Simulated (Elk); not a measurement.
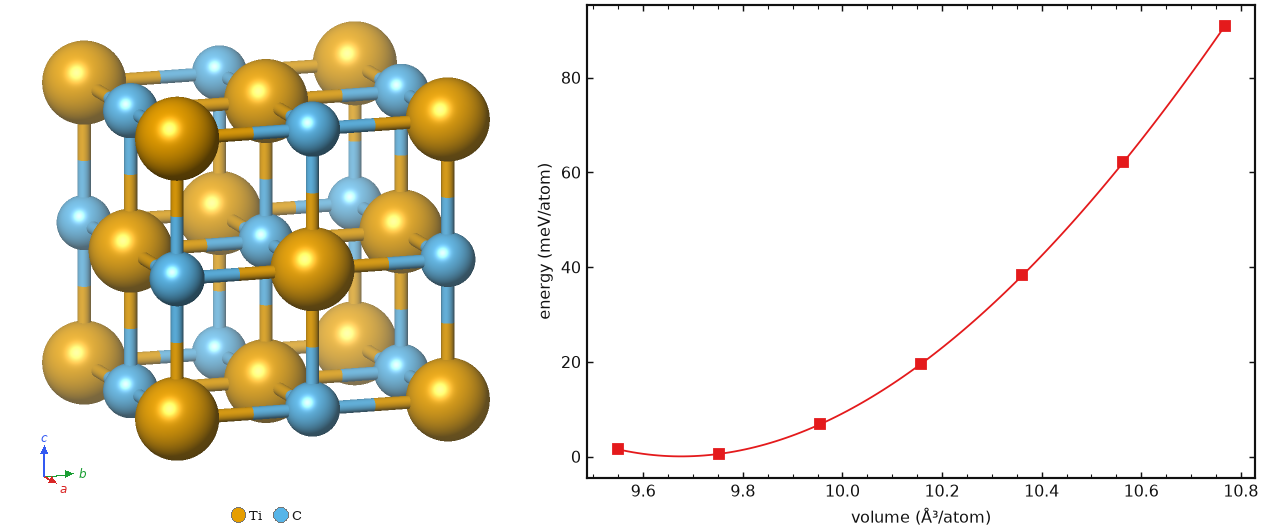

Plotted: energy against volume for TiC, space group Fm-3m (No. 225). The conventional cell is drawn beside the plot.

Cell as given: a = 3.063 Å, b = 3.063 Å, c = 3.063 Å, α = 60.00°, β = 60.00°, γ = 60.00°; 2 atoms.

Method: all-electron LAPW DFT, no spin polarisation; energies at scaled volumes of the given cell, shape and fractions fixed, counted from the fit's minimum, third-order Birch-Murnaghan fit (Elk 11.2.3 (patched build)). Level: LDA.

k mesh 11×11×11; occupations Fermi–Dirac; smearing width 0.05 eV; potentials APW+lo converged; program settings rgkmax 10.

How stiff is the solid, and where is its volume at rest?

Answer. A third-order Birch–Murnaghan fit gives V0 = 9.68 Å³/atom, B0 = 283 GPa and B′ = 4.0.

The computed values:

```tsv
volume (Å³/atom)	energy (meV/atom)
9.55	1.51
9.75	0.52
9.95	6.78
10.16	19.56
10.36	38.22
10.56	62.16
10.77	90.84
```

Cost: the LDA equation of state behind this (2 atoms in its input) needed 3.9 min of wall time on 4 threads of Intel Xeon Platinum 8375C (Ice Lake). The command was `OMP_NUM_THREADS=4 elk`. The host was shared with other jobs, which can slow a run.
